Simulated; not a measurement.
## Li$_{3}$Bi: single-point calculation

- system: Li$_{3}$Bi (P1, 16 atoms in the cell)
- method: DFT PBEsol, scalar-relativistic, plane waves, PAW, no spin polarisation

The structure derives from a Materials Project entry. It belongs to a series of runs on one base structure; here: last frame at 800 K on a finer mesh. Figures and captions count atoms from 1; the log counts them from 0 in places.

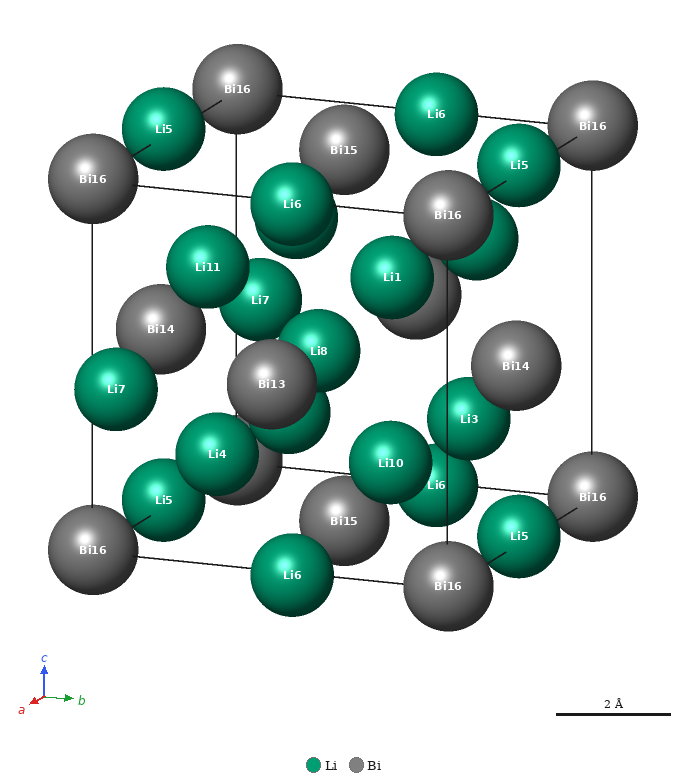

Fig. 1: The input geometry (spheres-only view of the cell of the calculation, seen slightly off an axis; atoms are numbered from 1 in the order of the input).

**Input**
```yaml
crystal:
  lattice:
    - [6.7353048983, 0.0, 0.0]
    - [0.0, -6.7353048983, 0.0]
    - [0.0, 0.0, -6.7353048983]
  atoms:
    - { symbol: Li, position: [0.752161978, 0.7439647419, 0.7534306775] }
    - { symbol: Li, position: [0.2891712964, 0.2857824477, 0.7584798477] }
    - { symbol: Li, position: [0.2649833084, 0.7616776731, 0.25686662] }
    - { symbol: Li, position: [0.7540957195, 0.2519830184, 0.2293136082] }
    - { symbol: Li, position: [0.4882801215, 0.9934122023, 0.0160621738] }
    - { symbol: Li, position: [0.0157479945, 0.5694729022, 0.9978453297] }
    - { symbol: Li, position: [0.0117329057, 0.0719915916, 0.4485122098] }
    - { symbol: Li, position: [0.5445069659, 0.4523647966, 0.4770147515] }
    - { symbol: Li, position: [0.2754845944, 0.2592768037, 0.2273136307] }
    - { symbol: Li, position: [0.7352538021, 0.7326366278, 0.2495193146] }
    - { symbol: Li, position: [0.8131413791, 0.2498663244, 0.7480925413] }
    - { symbol: Li, position: [0.2503211613, 0.7779240782, 0.7399224792] }
    - { symbol: Bi, position: [0.9983566963, 0.5054877962, 0.5018753321] }
    - { symbol: Bi, position: [0.5026098054, 0.9917016181, 0.4796389491] }
    - { symbol: Bi, position: [0.5021043043, 0.5077904446, 0.0138424858] }
    - { symbol: Bi, position: [0.986670658, 0.9975986988, 0.002607594] }
basis:
  ecutwfc: 420
kpoints:
  mp_grid: { grid: [6, 6, 6] }
hamiltonian:
  xc: pbesol
scf:
  occupations: { method: fermi_dirac, width: 0.0689 }
output:
  forces: true
  stress: true
  eigenvalues: true
  populations: true
```

Machine: 4 threads of an x86-64 CPU, shared host.

Command:
```bash
dft run input.yaml --threads 4 --pin off --max-ram 5120MiB --backend cpu --events-out ev --progress --plain --runs-dir out
```

**The program's output**
```
Engine: dft, x86_64-unknown-linux-gnu
Pseudopotentials: kind: paw
Pseudopotential: Li, paw, valence charge 3, recommended cutoff 420 eV (normal), Li.paw
Pseudopotential: Bi, paw, valence charge 15, recommended cutoff 420 eV (normal), Bi.paw
Functional definition: PBEsol
  exchange = pbesol_x
  correlation = pbesol_c
Crystal: 16 atoms, lattice volume = 305.543 Å³
Basis set: ecut = 420 eV, 6031 PW (Γ), exchange–correlation on 96×96×96 points (8 copies of the dense FFT grid, shifted against one another)
Bands: 64, of which v1, the nominal top of the filled ones, is band 48 counted from 1 (47 counted from 0)
Symmetry: 1 space group operations
Space group: P1 (ITA 1), of the structure as read, at distance tolerance 6.7e-5 Å
k-points: 112 of 216 (time reversal used)
Non-local potential: Li, projectors of the file, l = 0: 3, l = 1: 2, l = 2: 1
Non-local potential: Bi, projectors of the file, l = 0: 2, l = 1: 2, l = 2: 2, l = 3: 2
PAW form: soft (Blöchl's): semilocal exchange-correlation on the pseudo side does not see the compensation charge
PAW frozen core: Bi, regenerated for the run's functional, and the local potential with it (the file was generated under x = pbe(κ = 0.804, μ = 0.2195149727645171), c = pbe(β = 0.06672455060314922))
PAW one-centre angular grid: Li, 110 points (default); XC on 64 Gauss nodes
PAW one-centre angular grid: Bi, 590 points (default); XC on 64 Gauss nodes
Initial density: superposition of atomic densities (neutral atoms: chi_scale 0, normalization atom), corrected by the library's trained network
Initial wavefunctions: pseudopotential atomic-orbital guess
Functional: x = pbesol(κ = 0.804, μ = 0.12345679012345678), c = pbesol(β = 0.046)
SCF iter   1: F=—  HF=-51412.269928 eV  |F-HF|=—  |Δ(HF+E_count)|=         —  Δρ=1.84e-3  dr2=1.22e-2  ethr=1.77e-3  ⟨swp⟩=10.1  Hψ=36552  notcnv=0  defer=84
preconditioner: auto → Resta (q_TF=auto, 2.250 Å⁻¹)  ε∞=3.6  [insulator: Δε(μ)=0.320 eV  Ē_g=7.454 eV  σ=0.069 eV  W_gap=0.80  n_scr=56 (ndim 8)  ℏωp=12.0 eV  f_vac=0.000  D(μ)=0.09/eV (n_scr^D=0)  ε∞_Penn≈3.6]
SCF iter   2: F=—  HF=-51412.261023 eV  |F-HF|=—  |Δ(HF+E_count)|=   8.91e-3  Δρ=1.10e-3  dr2=5.50e-3  ethr=1.28e-5  ⟨swp⟩=2.2  Hψ=13580  notcnv=0  defer=150
SCF iter   3: F=—  HF=-51412.259473 eV  |F-HF|=—  |Δ(HF+E_count)|=   1.55e-3  Δρ=4.16e-4  dr2=8.55e-4  ethr=5.73e-6  ⟨swp⟩=2.0  Hψ=11889  notcnv=0  defer=150
SCF iter   4: F=—  HF=-51412.259136 eV  |F-HF|=—  |Δ(HF+E_count)|=   3.37e-4  Δρ=1.49e-4  dr2=9.35e-5  ethr=8.91e-7  ⟨swp⟩=2.0  Hψ=10545  notcnv=0  defer=150
SCF iter   5: F=—  HF=-51412.259034 eV  |F-HF|=—  |Δ(HF+E_count)|=   1.02e-4  Δρ=4.30e-5  dr2=8.04e-6  ethr=9.73e-8  ⟨swp⟩=2.0  Hψ=10545  notcnv=0  defer=150
SCF iter   6: F=—  HF=-51412.259031 eV  |F-HF|=—  |Δ(HF+E_count)|=   2.55e-6  Δρ=1.12e-5  dr2=8.82e-7  ethr=8.38e-9  ⟨swp⟩=2.0  Hψ=10545  notcnv=0  defer=150
SCF iter   7: F=-51412.259031 eV  HF=-51412.259031 eV  |F-HF|=4.30e-8  |Δ(HF+E_count)|=   2.30e-7  Δρ=3.52e-6  dr2=5.23e-8  ethr=1.04e-10  ⟨swp⟩=10.6  Hψ=34370  notcnv=0
SCF 1 converged in 7 iterations: F = -51412.259031 eV  dr2 = 5.23e-8
  greatest PAW one-centre occupation: 1.000 electrons in one spin orbital (limit 2), on the Li atom at site 9 (counted from 0), in its partial waves of l = 0
SCF converged after 7 iterations
Free energy (F): -51412.259031 eV
Harris-Foulkes:  -51412.259031 eV  (|F-HF|=4.30e-8)
Internal energy: -51412.257154 eV  (E = F + TS)
E sigma→0 (E₀):  -51412.258093 eV
Entropy (-TS):   -0.001877 eV (-0.117 meV/atom)
Fermi energy:    6.043078 eV
--- Per-component energies (eV) ---
  E_band       = -1550.382049
  E_kinetic    = 1482.776224
  E_local      = -8335.497877  (includes V_loc(G=0)·N_el)
  E_nonlocal   = 1839.528294
  E_hartree    = 2748.517845
  E_xc         = -726.838695
  E_vxc        = -740.995439  (∫ρ·V_xc dr)
  E_paw        = -42277.398448  (= ΣΔE_a)
  E_vpaw       = -1293.241205  (= ΣTr[D̂ρ^β])
  E_aug_tail   = -0.001705  (compensation charges beyond the density's cutoff)
  E_ewald      = -6143.701801
  E_core_change = 0.359009  (= ΣΔE_core)
  E_smearing   = -0.001877  (= −TS)
  E_closure    = 0.000000  (closes the sum)
  Σ components = -51412.259031   (vs F -51412.259031, Δ=0.00e0)
--- Forces (eV/Å), atoms counted from 1 ---
  atom   1  Li    -0.15413562    -0.19604095     0.25560390
  atom   2  Li    -0.43602439     0.39500061     0.24632817
  atom   3  Li    -0.34760882     0.22603465    -0.09430839
  atom   4  Li     0.05006803    -0.03149308     0.10545355
  atom   5  Li     0.21460253     0.00547725     0.16853531
  atom   6  Li     0.05668244     0.40166423    -0.08717169
  atom   7  Li     0.10371713     0.47879987    -0.19398504
  atom   8  Li    -0.14171759    -0.20724791    -0.19559506
  atom   9  Li    -0.40882522     0.00527743    -0.17283870
  atom  10  Li     0.32801456    -0.34329758    -0.18217482
  atom  11  Li    -0.64337173    -0.00393623    -0.16464812
  atom  12  Li     0.00562347     0.11268808     0.16123684
  atom  13  Bi     0.35136689    -0.05974820     0.27877475
  atom  14  Bi     0.25575027    -0.65309819    -0.46552623
  atom  15  Bi     0.17509379    -0.16737693     0.47660945
  atom  16  Bi     0.59082164     0.03723446    -0.13627616
  max |Σ_I F_I| component: 6.25e-5 eV/Å
--- Stress (GPa, compression-positive) ---
       -0.255184      -0.166780       0.241793
       -0.166780       0.252694      -0.040228
        0.241793      -0.040228       0.274381
  P = ⅓ Tr σ = 0.0906 GPa (0.906 kbar)
--- Band table (eV; the first three rows and the last of 112) ---
  k-point 0: bands = ["-40.7066", "-40.6365", "-40.6295", "-40.5206", "-40.0434", "-40.0315", "-39.9641", "-39.9601", "-39.9566", "-39.9517", "-39.8594", "-39.8164", "-16.1259", "-16.1141", "-16.0997", "-16.0910", "-16.0890", "-16.0132", "-16.0111", "-15.9993", "-15.9962", "-15.9908", "-15.9864", "-15.9832", "-15.9818", "-15.9793", "-15.9733", "-15.9716", "-15.9704", "-15.9649", "-15.9638", "-15.9527", "-4.9060", "-4.3649", "-4.2682", "-4.2245", "2.4314", "2.4652", "2.5011", "3.6217", "3.6302", "3.6528", "3.6974", "3.7278", "3.7577", "5.6554", "5.6835", "5.8436", "6.1692", "6.2542", "6.3521", "6.7324", "8.2787", "8.3379", "8.4793", "8.7003", "8.9140", "9.0005", "10.4355", "10.5357", "10.6911", "12.2340", "12.3591", "12.4228"]
  k-point 1: bands = ["-40.7066", "-40.6365", "-40.6295", "-40.5206", "-40.0434", "-40.0315", "-39.9641", "-39.9601", "-39.9566", "-39.9517", "-39.8594", "-39.8164", "-16.1259", "-16.1140", "-16.0996", "-16.0910", "-16.0890", "-16.0132", "-16.0110", "-15.9992", "-15.9959", "-15.9909", "-15.9864", "-15.9832", "-15.9819", "-15.9794", "-15.9733", "-15.9717", "-15.9704", "-15.9649", "-15.9638", "-15.9527", "-4.8739", "-4.3771", "-4.2996", "-4.2251", "2.5000", "2.5227", "2.6307", "3.5199", "3.5403", "3.5778", "3.6118", "3.7675", "3.8208", "5.1179", "5.4584", "5.5917", "6.3272", "6.4844", "6.6394", "7.4042", "8.4194", "8.5378", "8.5827", "8.8231", "9.1620", "9.2945", "9.9554", "10.6285", "10.7059", "11.5431", "11.7140", "11.9777"]
  k-point 2: bands = ["-40.7066", "-40.6365", "-40.6295", "-40.5206", "-40.0434", "-40.0315", "-39.9641", "-39.9601", "-39.9565", "-39.9518", "-39.8594", "-39.8164", "-16.1259", "-16.1140", "-16.0996", "-16.0910", "-16.0890", "-16.0132", "-16.0108", "-15.9991", "-15.9954", "-15.9911", "-15.9863", "-15.9833", "-15.9822", "-15.9795", "-15.9733", "-15.9720", "-15.9704", "-15.9650", "-15.9639", "-15.9528", "-4.7870", "-4.4563", "-4.3315", "-4.2248", "2.6694", "2.6871", "3.0121", "3.2817", "3.2947", "3.4152", "3.4303", "3.9902", "4.0578", "4.3297", "4.9700", "5.0770", "6.7222", "7.2890", "7.3752", "8.0843", "8.4654", "8.6081", "8.8540", "9.4519", "9.5622", "9.8559", "9.9497", "10.1128", "10.2676", "11.0660", "11.2034", "11.3474"]
  k-point 111: bands = ["-40.7066", "-40.6365", "-40.6295", "-40.5206", "-40.0433", "-40.0316", "-39.9641", "-39.9598", "-39.9568", "-39.9519", "-39.8594", "-39.8164", "-16.1259", "-16.1140", "-16.0996", "-16.0911", "-16.0892", "-16.0133", "-16.0108", "-15.9998", "-15.9953", "-15.9911", "-15.9866", "-15.9832", "-15.9817", "-15.9781", "-15.9748", "-15.9719", "-15.9706", "-15.9651", "-15.9633", "-15.9529", "-4.5777", "-4.4472", "-4.4025", "-4.3807", "1.9592", "1.9762", "2.0255", "2.1328", "4.8776", "4.9220", "5.0153", "5.0596", "5.1166", "5.1836", "5.1870", "5.2613", "7.3016", "7.3626", "7.4181", "7.4552", "7.8488", "7.9384", "7.9799", "8.0648", "8.1355", "8.2114", "8.3179", "8.4189", "10.8286", "10.8776", "10.9209", "11.0417"]
--- Löwdin populations: 16 sites ---
  site symbol       q [e]
     0     Li      2.4134
     1     Li      2.4300
     2     Li      2.4192
     3     Li      2.4247
     4     Li      2.4272
     5     Li      2.4232
     6     Li      2.4130
     7     Li      2.4256
     8     Li      2.4282
     9     Li      2.4136
    10     Li      2.4212
    11     Li      2.4198
    12     Bi     16.4483
    13     Bi     16.4427
    14     Bi     16.4728
    15     Bi     16.4642
  spilling = 0.011592 (of n_electrons = 96.000000)
```

**File populations.tsv**
```
# site	symbol	l	j	q
# orbitals = lowdin
# n_electrons = 96.000000
# spilling = 0.011592
0	Li	0_1S	-	1.972235
0	Li	0_2S	-	0.441202
1	Li	0_1S	-	1.972621
1	Li	0_2S	-	0.457388
2	Li	0_1S	-	1.968343
2	Li	0_2S	-	0.450900
3	Li	0_1S	-	1.965523
3	Li	0_2S	-	0.459137
4	Li	0_1S	-	1.967476
4	Li	0_2S	-	0.459695
5	Li	0_1S	-	1.967202
5	Li	0_2S	-	0.455966
6	Li	0_1S	-	1.967918
6	Li	0_2S	-	0.445093
7	Li	0_1S	-	1.966605
7	Li	0_2S	-	0.458987
8	Li	0_1S	-	1.967098
8	Li	0_2S	-	0.461082
9	Li	0_1S	-	1.967781
9	Li	0_2S	-	0.445824
10	Li	0_1S	-	1.970154
10	Li	0_2S	-	0.451044
11	Li	0_1S	-	1.972801
11	Li	0_2S	-	0.447013
12	Bi	0_6S	-	1.760365
12	Bi	1_6P	-	4.692541
12	Bi	2_5D	-	9.995422
13	Bi	0_6S	-	1.762822
13	Bi	1_6P	-	4.684355
13	Bi	2_5D	-	9.995551
14	Bi	0_6S	-	1.751369
14	Bi	1_6P	-	4.726283
14	Bi	2_5D	-	9.995172
15	Bi	0_6S	-	1.755520
15	Bi	1_6P	-	4.713400
15	Bi	2_5D	-	9.995326
```

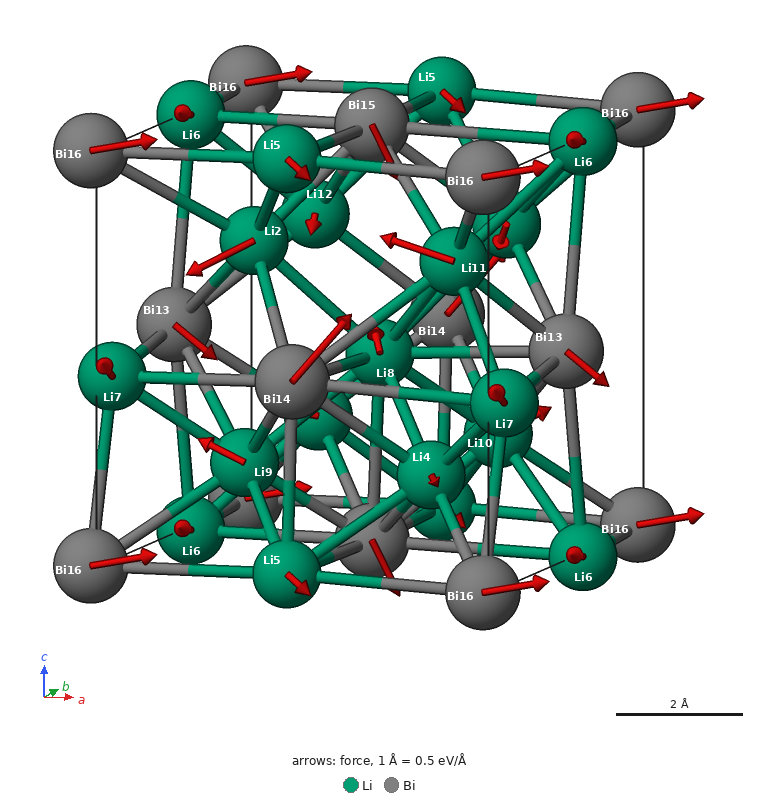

Fig. 2: Forces on the atoms as red arrows (ball-and-stick view of the cell of the calculation, seen slightly off an axis; atoms are numbered from 1 in the order of the input). The largest act on Bi14 (0.84 eV/Å); Li11 (0.66 eV/Å); Li2 (0.64 eV/Å); Bi16 (0.61 eV/Å), among others. The geometry is not a stationary point of this energy.

**Results in brief**

- outcome: converged
- space group (tolerance 0.01 Å): P1 (1)
- electrons treated: 96
- free energy: −51412.2590 eV
- Fermi energy: 6.043 eV
- gap on the k-point mesh: 0.33 eV
- pressure: 0.09 GPa
- largest force (length of the vector): 0.842 eV/Å
- wall time: 46 s (CPU time 3 min)
- peak memory: 1.8 GiB

**Notes**

Spin–orbit coupling is left out, which matters for Bi.
